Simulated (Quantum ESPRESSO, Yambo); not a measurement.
# PbSe (Clausthalite): changed settings of a GW run in Yambo

Aim: change inputs of a GW run on PbSe (Clausthalite) and see what moves.

Program: Yambo 5.3.0. Level of theory: PBE and many-body steps on it, plane waves. Results are calculated unless marked as measured.

## (1) Set-up

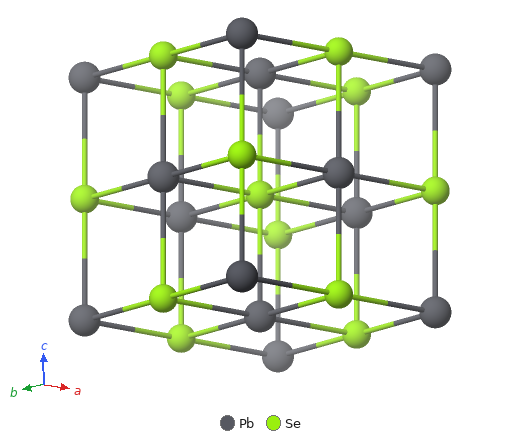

Start, viewed from a free direction; lead dark grey, selenium green. This picture shows the conventional cell, with its axes. Some periodic images of atoms are drawn too.

As a file:

```xyz
2
Lattice="0.0000 3.0607 3.0607 3.0606 0.0000 3.0606 3.0606 3.0607 0.0000" Properties=species:S:1:pos:R:3 pbc="T T T"
Pb    0.0000    0.0000    0.0000
Se    3.0606    3.0606    3.0606
```

The cell and positions come from the Crystallography Open Database and are kept as given unless a step says otherwise. Spin-orbit coupling is left out unless a step names it.

## (2) Base

This step: Yambo 5.3.0; G0W0 on PBE, plane waves, norm-conserving pseudopotentials.

Now the one-shot GW correction: screening in the RPA, then the self-energy of the levels asked for.

Input file gw2.in:

```
HF_and_locXC
gw0
dyson
ppa
em1d
rim_cut
RandQpts= 1000000
RandGvec= 1 RL
EXXRLvcs= 104 Ry
VXCRLvcs= 416 Ry
Chimod= "HARTREE"
% BndsRnXp
 1 | 173 |
%
NGsBlkXp= 15.5 Ry
% LongDrXp
 1 | 1 | 1 |
%
% GbndRnge
 1 | 173 |
%
DysSolver= "n"
ExtendOut
PPAPntXp= 27.21138 eV
% QPkrange
 3 | 3 | 22 | 25 |
 1 | 1 | 22 | 25 |
%
```

On the command line:

```sh
$ OMP_NUM_THREADS=1 mpirun -n 8 yambo -F gw2.in -J gw2 -C gw2 > gw2.log
```

The log of the run:

```text
 Yambo, version 5.3.0

 [02] CORE Variables Setup
 =========================

  [... cell, symmetries and grids as in the set-up ...]

  [02.05] Energies & Occupations
  ==============================

  [X] === General ===
  [X] Electronic Temperature                        :  0.000000  0.000000 [eV K]
  [X] Bosonic    Temperature                        :  0.000000  0.000000 [eV K]
  [X] Finite Temperature mode                       : no
  [X] El. density                                   :  0.80221E+24 [cm-3]
  [X] Fermi Level                                   :  10.89615 [eV]

  [X] === Gaps and Widths ===
  [X] Conduction Band Min                           :  0.297510 [eV]
  [X] Valence Band Max                              :  0.000000 [eV]
  [X] Filled Bands                                  :  23
  [X] Empty Bands                                   :    24   391
  [X] Direct Gap                                    :  0.297510 [eV]
  [X] Direct Gap localized at k                     :  3
  [X] Indirect Gap                                  :  0.297510 [eV]
  [X] Indirect Gap between kpts                     :  3  3
  [X] Last valence band width                       :  3.231584 [eV]
  [X] 1st conduction band width                     :  4.417137 [eV]

 [03] Transferred momenta grid and indexing
 ==========================================

 IBZ Q-points                                      :   8
 BZ  Q-points                                      :   64

 K/Q-points units:
 rlu = crystal or reduced units; cc = cartesian coordinates; iku = interal k-units

 Q [1]          [rlu]:  0.000000  0.000000  0.000000
 Q [2]          [rlu]: -0.51579E-17 -0.51579E-17  0.25000
 Q [3]          [rlu]:  0.10316E-16  0.10316E-16 -0.50000
 Q [4]          [rlu]:  0.93036E-17  0.25000      0.25000
 Q [5]          [rlu]:  0.22598E-16  0.25000      0.50000
 Q [6]          [rlu]:  0.10316E-16  0.25000     -0.25000
 Q [7]          [rlu]: -0.18607E-16 -0.50000     -0.50000
 Q [8]          [rlu]:  0.250000 -0.500000 -0.250000

 [04] Coloumb potential Random Integration (RIM)
 ===============================================

  [04.01] RIM initialization
  ==========================

  * Diagonal components only detected *

  8 x (sBL volume)        :  0.080128 [a.u.]
  sBZ random points       :  1000000
  Points outside the sBZ  :   7987327
  RL volume               :  0.641021 [a.u.]
  Integrated volume       :  0.642038 [a.u.]

  [04.02] RIM integrals
  =====================

  Gamma point sphere radius             :  0.078201 [a.u.]
  Points outside the sphere             :   799513
  [Int_sBZ(q=0) 1/q^2]*(Vol_sBZ)^(-1/3) =:  7.764325
                                 should be <:  7.795600

  Summary of Coulomb integrals for non-metallic bands |Q|[au] RIM/Bare

  Q [1] 0.100000E-4 0.995988 * Q [2] 0.235200 1.066323
  Q [4] 0.271586 1.065367 * Q [6] 0.384081 1.027419
  Q [5] 0.450374 1.020609 * Q [3] 0.470401 1.018019
  Q [7] 0.543172 1.014680 * Q [8] 0.607285 1.011727

 [05] Dipoles
 ============

  [05.01] Setup: observables and procedures
  =========================================

 [06] Dynamic Dielectric Matrix (PPA)
 ====================================

 [SLK-Inversion]  Pools        :  2
 [SLK-Inversion]  BLACS grid   :  2  2

 [WR./gw2//ndb.pp]---------------------------------------------------------------
  Brillouin Zone Q/K grids (IBZ/BZ)                :    8   64    8   64
  RL vectors                                       :   8099 [WF]
  Coulomb cutoff potential                         : none
  Electronic Temperature                           :  0.000000 [K]
  Bosonic    Temperature                           :  0.000000 [K]
  PPA    diel. fun.  energies                      : Perdew, Burke & Ernzerhof(X)+Perdew, Burke & Ernzerhof(C)
  wavefunctions                                    : Perdew, Burke & Ernzerhof(X)+Perdew, Burke & Ernzerhof(C)
  Global Gauge                                     : length
  X matrix size                                    :   459
  X band range                                     :    1  173
  X e/h energy range                               : -1.000000 -1.000000 [eV]
  X Time ordering                                  : R
  X Hxc Kernel                                     : HARTREE
  X Drude frequency                                :  0.000000  0.000000
  X poles                                          :  100.0000 [o/o]
  RL vectors in the sum                            :   8099
  [r,Vnl] included                                 : yes
  Field direction                                  :  0.577350E-5  0.577350E-5  0.577350E-5
  BZ energy Double Grid                            : no
  BZ energy DbGd points                            : 0
  BZ Q point size factor                           : -1.000000
  X Optical Averaged directions                    : none

 [07] Local Exchange-Correlation + Non-Local Fock
 ================================================

 [VXC] Plane waves :   55369
 [EXS] Plane waves :   6975

 QP @ state[ 1 ] K range:  1  1
 QP @ state[ 1 ] b range:  22  25
 QP @ state[ 2 ] K range:  3  3
 QP @ state[ 2 ] b range:  22  25

 [xc] Functional : Perdew, Burke & Ernzerhof(X)+Perdew, Burke & Ernzerhof(C)
 [xc] LIBXC used to calculate xc functional
  PP Number of Atomic Species                      :  2
  NLCC RL compoments                               :   55369
  PP Number of Atomic Species                      :  2
  NLCC RL compoments                               :   55369

 [xc] E_xc :  -41.15684 [Ha]
      E_xc :  -82.31367 [Ry]

  Local XC kind (lXC) : Perdew, Burke & Ernzerhof(X)+Perdew, Burke & Ernzerhof(C)
  Non-Local XC kind (nlXC) : Hartree-Fock

  Corrections @ K [1] :  [eV]
 <22|nlXC|22> = -15.88479  0.60946E-18 <22|lXC|22> = -13.40212 -0.18882E-15
 <23|nlXC|23> = -15.88490 -0.10745E-16 <23|lXC|23> = -13.40212 -0.25266E-20
 <24|nlXC|24> = -7.263896 -0.16604E-17 <24|lXC|24> = -12.07267  0.37764E-15
 <25|nlXC|25> = -7.264127  0.89394E-18 <25|lXC|25> = -12.07267 -0.70806E-16

  Corrections @ K [3] :  [eV]
 <22|nlXC|22> = -16.19089  0.68627E-17 <22|lXC|22> = -13.87785  0.59005E-16
 <23|nlXC|23> = -15.40188  0.11058E-17 <23|lXC|23> = -14.43830 -0.25338E-15
 <24|nlXC|24> = -7.331937 -0.61497E-17 <24|lXC|24> = -10.42884  0.47209E-16
 <25|nlXC|25> = -7.403920  0.66311E-17 <25|lXC|25> = -10.87734  0.47109E-16

 [08] Dyson equation: Newton solver
 ==================================

  [08.01] G0W0 (W PPA)
  ====================

  [  GW  ] Bands range     :    1  173
  [GW/PPA] G damping       :  0.100000 [eV]

  QP @ state[ 1 ] K range:  1  1
  QP @ state[ 1 ] b range:  22  25
  QP @ state[ 2 ] K range:  3  3
  QP @ state[ 2 ] b range:  22  25

   Sc/G bands                                       :    1  173
   Sc/G damping                                     :  0.100000 ev
   Sc bands terminator                              : no
   Sx RL components                                 :   6975

   QP @ state[ 1 ] K range                          :  1  1
   QP @ state[ 1 ] b range                          :  22  25
   QP @ state[ 2 ] K range                          :  3  3
   QP @ state[ 2 ] b range                          :  22  25
   GF energies kind                                 : Perdew, Burke & Ernzerhof(X)+Perdew, Burke & Ernzerhof(C)
   GF WF`s kind                                     : Perdew, Burke & Ernzerhof(X)+Perdew, Burke & Ernzerhof(C)
   Xs energies kind                                 : Perdew, Burke & Ernzerhof(X)+Perdew, Burke & Ernzerhof(C)
   Xs WF`s kind                                     : Perdew, Burke & Ernzerhof(X)+Perdew, Burke & Ernzerhof(C)

 [11] Game Over & Game summary
```

Run time: 4.9 min. Hardware: 8 MPI ranks of Arm Neoverse V2, shared host; peak memory 4.9 GiB; 39 min of CPU time.

Numbers from this step:

| Property | Result |
| --- | --- |
| G0W0 gap on the points computed | 0.3804 eV |
| starting gap on the mesh | 0.2975 eV |
| k of the valence top | 0, 0, -0.5 |
| k of the conduction bottom | 0, 0, -0.5 |
| least direct G0W0 gap on the computed points | 0.3804 eV |
| Z at the valence top | 0.7942 |
| Z at the conduction bottom | 0.8088 |

The gap on the mesh goes from 0.30 eV to 0.38 eV, a correction of +0.08 eV.

## (3) Field direction

gw6.in, as its differences from gw2.in of step 2:

```diff
@@ -16,3 +16,3 @@
 % LongDrXp
- 1 | 1 | 1 |
+ 1 | 0 | 0 |
 %
```

On the command line:

```sh
$ OMP_NUM_THREADS=1 mpirun -n 8 yambo -F gw6.in -J gw6 -C gw6 > gw6.log
```

The log of the run:

```text
 Yambo, version 5.3.0

 [02] CORE Variables Setup
 =========================

  [... cell, symmetries and grids as in the set-up ...]

  [02.05] Energies & Occupations
  ==============================

  [X] === General ===
  [X] Electronic Temperature                        :  0.000000  0.000000 [eV K]
  [X] Bosonic    Temperature                        :  0.000000  0.000000 [eV K]
  [X] Finite Temperature mode                       : no
  [X] El. density                                   :  0.80221E+24 [cm-3]
  [X] Fermi Level                                   :  10.89615 [eV]

  [X] === Gaps and Widths ===
  [X] Conduction Band Min                           :  0.297510 [eV]
  [X] Valence Band Max                              :  0.000000 [eV]
  [X] Filled Bands                                  :  23
  [X] Empty Bands                                   :    24   391
  [X] Direct Gap                                    :  0.297510 [eV]
  [X] Direct Gap localized at k                     :  3
  [X] Indirect Gap                                  :  0.297510 [eV]
  [X] Indirect Gap between kpts                     :  3  3
  [X] Last valence band width                       :  3.231584 [eV]
  [X] 1st conduction band width                     :  4.417137 [eV]

 [03] Transferred momenta grid and indexing
 ==========================================

 IBZ Q-points                                      :   8
 BZ  Q-points                                      :   64

 K/Q-points units:
 rlu = crystal or reduced units; cc = cartesian coordinates; iku = interal k-units

 Q [1]          [rlu]:  0.000000  0.000000  0.000000
 Q [2]          [rlu]: -0.51579E-17 -0.51579E-17  0.25000
 Q [3]          [rlu]:  0.10316E-16  0.10316E-16 -0.50000
[...]
NLCC RL compoments                               :   55369
  PP Number of Atomic Species                      :  2
  NLCC RL compoments                               :   55369

 [xc] E_xc :  -41.15684 [Ha]
      E_xc :  -82.31367 [Ry]

  Local XC kind (lXC) : Perdew, Burke & Ernzerhof(X)+Perdew, Burke & Ernzerhof(C)
  Non-Local XC kind (nlXC) : Hartree-Fock

  Corrections @ K [1] :  [eV]
 <22|nlXC|22> = -15.88479  0.60946E-18 <22|lXC|22> = -13.40212 -0.18882E-15
 <23|nlXC|23> = -15.88490 -0.10745E-16 <23|lXC|23> = -13.40212 -0.25266E-20
 <24|nlXC|24> = -7.263896 -0.16604E-17 <24|lXC|24> = -12.07267  0.37764E-15
[...]
Corrections @ K [3] :  [eV]
[...]
<24|nlXC|24> = -7.331937 -0.61497E-17 <24|lXC|24> = -10.42884  0.47209E-16
 <25|nlXC|25> = -7.403920  0.66311E-17 <25|lXC|25> = -10.87734  0.47109E-16

 [08] Dyson equation: Newton solver
 ==================================

  [08.01] G0W0 (W PPA)
  ====================

  [  GW  ] Bands range     :    1  173
  [GW/PPA] G damping       :  0.100000 [eV]

  QP @ state[ 1 ] K range:  1  1
  QP @ state[ 1 ] b range:  22  25
  QP @ state[ 2 ] K range:  3  3
  QP @ state[ 2 ] b range:  22  25

   Sc/G bands                                       :    1  173
   Sc/G damping                                     :  0.100000 ev
   Sc bands terminator                              : no
   Sx RL components                                 :   6975

   QP @ state[ 1 ] K range                          :  1  1
   QP @ state[ 1 ] b range                          :  22  25
   QP @ state[ 2 ] K range                          :  3  3
   QP @ state[ 2 ] b range                          :  22  25
   GF energies kind                                 : Perdew, Burke & Ernzerhof(X)+Perdew, Burke & Ernzerhof(C)
   GF WF`s kind                                     : Perdew, Burke & Ernzerhof(X)+Perdew, Burke & Ernzerhof(C)
   Xs energies kind                                 : Perdew, Burke & Ernzerhof(X)+Perdew, Burke & Ernzerhof(C)
   Xs WF`s kind                                     : Perdew, Burke & Ernzerhof(X)+Perdew, Burke & Ernzerhof(C)

 [11] Game Over & Game summary
```

Wall time 5.2 min (8 MPI ranks); peak memory 4.9 GiB.

This step gave:

```
G0W0 gap on the points computed              : 0.3804 eV
starting gap on the mesh                     : 0.2975 eV
k of the valence top                         : 0, 0, -0.5
k of the conduction bottom                   : 0, 0, -0.5
least direct G0W0 gap on the computed points : 0.3804 eV
Z at the valence top                         : 0.7942
Z at the conduction bottom                   : 0.8088
```

Against G0W0 in Yambo (4×4×4 mesh, 173 bands, screening to 210.9 eV, Godby-Needs plasmon pole), the gap moves by +0.000 eV.

## (4) A database that isn't there

gw8.in, as its differences from gw6.in of step 3:

```diff
@@ -16,3 +16,3 @@
 % LongDrXp
- 1 | 0 | 0 |
+ 1 | 1 | 1 |
 %
@@ -28 +28,2 @@
 %
+GfnQPdb= "E < ./none/ndb.QP"
```

On the command line:

```sh
$ OMP_NUM_THREADS=1 mpirun -n 8 yambo -F gw8.in -J gw8,gw2_W -C gw8 > gw8.log
```

The log of the run:

```text
 Yambo, version 5.3.0

 [02] CORE Variables Setup
 =========================

  [... cell, symmetries and grids as in the set-up ...]

  [02.05] Energies & Occupations
  ==============================

  [X] === General ===
  [X] Electronic Temperature                        :  0.000000  0.000000 [eV K]
  [X] Bosonic    Temperature                        :  0.000000  0.000000 [eV K]
  [X] Finite Temperature mode                       : no
  [X] El. density                                   :  0.80221E+24 [cm-3]
  [X] Fermi Level                                   :  10.89615 [eV]

  [X] === Gaps and Widths ===
  [X] Conduction Band Min                           :  0.297510 [eV]
  [X] Valence Band Max                              :  0.000000 [eV]
  [X] Filled Bands                                  :  23
  [X] Empty Bands                                   :    24   391
  [X] Direct Gap                                    :  0.297510 [eV]
  [X] Direct Gap localized at k                     :  3
  [X] Indirect Gap                                  :  0.297510 [eV]
  [X] Indirect Gap between kpts                     :  3  3
  [X] Last valence band width                       :  3.231584 [eV]
  [X] 1st conduction band width                     :  4.417137 [eV]

 [03] Transferred momenta grid and indexing
 ==========================================

 IBZ Q-points                                      :   8
 BZ  Q-points                                      :   64

 K/Q-points units:
 rlu = crystal or reduced units; cc = cartesian coordinates; iku = interal k-units

 Q [1]          [rlu]:  0.000000  0.000000  0.000000
 Q [2]          [rlu]: -0.51579E-17 -0.51579E-17  0.25000
 Q [3]          [rlu]:  0.10316E-16  0.10316E-16 -0.50000
[...]
Q [7]          [rlu]: -0.18607E-16 -0.50000     -0.50000
 Q [8]          [rlu]:  0.250000 -0.500000 -0.250000

 [04] Coloumb potential Random Integration (RIM)
 ===============================================

 Summary of Coulomb integrals for non-metallic bands |Q|[au] RIM/Bare

 Q [1] 0.100000E-4 0.995988 * Q [2] 0.235200 1.066323
 Q [4] 0.271586 1.065367 * Q [6] 0.384081 1.027419
 Q [5] 0.450374 1.020609 * Q [3] 0.470401 1.018019
 Q [7] 0.543172 1.014680 * Q [8] 0.607285 1.011727

 [05] External/Internal QP corrections
 =====================================

 [06] Dipoles
 ============

  [06.01] Setup: observables and procedures
  =========================================

 [07] Dynamic Dielectric Matrix (PPA)
 ====================================

   Sc/G bands                                       :    1  173
   Sc/G damping                                     :  0.100000 ev
   Sc bands terminator                              : no
   Sx RL components                                 :   6975

   QP @ state[ 1 ] K range                          :  1  1
   QP @ state[ 1 ] b range                          :  22  25
   QP @ state[ 2 ] K range                          :  3  3
   QP @ state[ 2 ] b range                          :  22  25
   GF energies kind                                 : Perdew, Burke & Ernzerhof(X)+Perdew, Burke & Ernzerhof(C)
   GF WF`s kind                                     : Perdew, Burke & Ernzerhof(X)+Perdew, Burke & Ernzerhof(C)
   Xs energies kind                                 : Perdew, Burke & Ernzerhof(X)+Perdew, Burke & Ernzerhof(C)
   Xs WF`s kind                                     : Perdew, Burke & Ernzerhof(X)+Perdew, Burke & Ernzerhof(C)

 [12] Game Over & Game summary
```

Wall time 94 s (8 MPI ranks); peak memory 4.7 GiB.

The run ended normally, though the input holds a fault or crude settings.

The fault put into this input: a database that isn't there. It printed a gap of 0.38 eV, the value of the sound run: the program fell back on what its files hold, so an unchanged gap is no proof of convergence.

## (5) Side by side

Times are wall times on 8 MPI ranks of Arm Neoverse V2, shared host, good to a factor of about two.

```csv
run,mesh,bands,screening cutoff (eV),DFT gap (eV),gap on the mesh (eV),direct (eV),time
base,4×4×4,173,210.9,0.298,0.380,0.380,4.9 min
field direction,4×4×4,173,210.9,0.298,0.380,0.380,5.2 min
```

## (6) Outcome

| Property | Result |
| --- | --- |
| base | 0.380 eV |
| field direction | 0.380 eV |
| known limits | not at the basis limit; model gap, bands may invert with spin-orbit coupling; no spin-orbit coupling; coarse k mesh |

What this shows: Field direction: no change against base (keys changed: LongDrXp). Bands and cutoff are finite, so the gap is not at the basis limit. The miss can reach some tenths of an eV and take either sign; the mesh is an error of its own. In the G0W0 runs levels were corrected at 2 k points alone, so a gap called «on the mesh» is the least over those, and an edge elsewhere would be missed. The 4×4×4 mesh is coarse for this cell, which bears on the long-range parts of exchange and screening. Where an edge is built on 6p states of lead, bismuth or thallium, scalar-relativistic gaps usually stand too wide, by a few tenths to over one eV. With atoms this heavy and so narrow a gap, spin-orbit coupling can invert the bands. These scalar-relativistic gaps are then model values, not to be set against experiment, and a spin-orbit change taken from DFT can't simply be added.

[Paths, hosts, dates, memory and timing lines, banners, echoed tables and standing remarks are left out of the program output.]

[Logs are printed without paths, hosts, clocks, repeated set-up lines and the standing remarks that a program may print on its own settings, such as how far it seeks lower states.]

[Runs of the session that timed out or met a known fault of the program may be left out.]

[Hosts, paths, dates, database ids (printed as entryN), source tags and the programs' standing remarks are cut or masked in the printed files.]

[This study's Quantum ESPRESSO runs used version 7.5.]
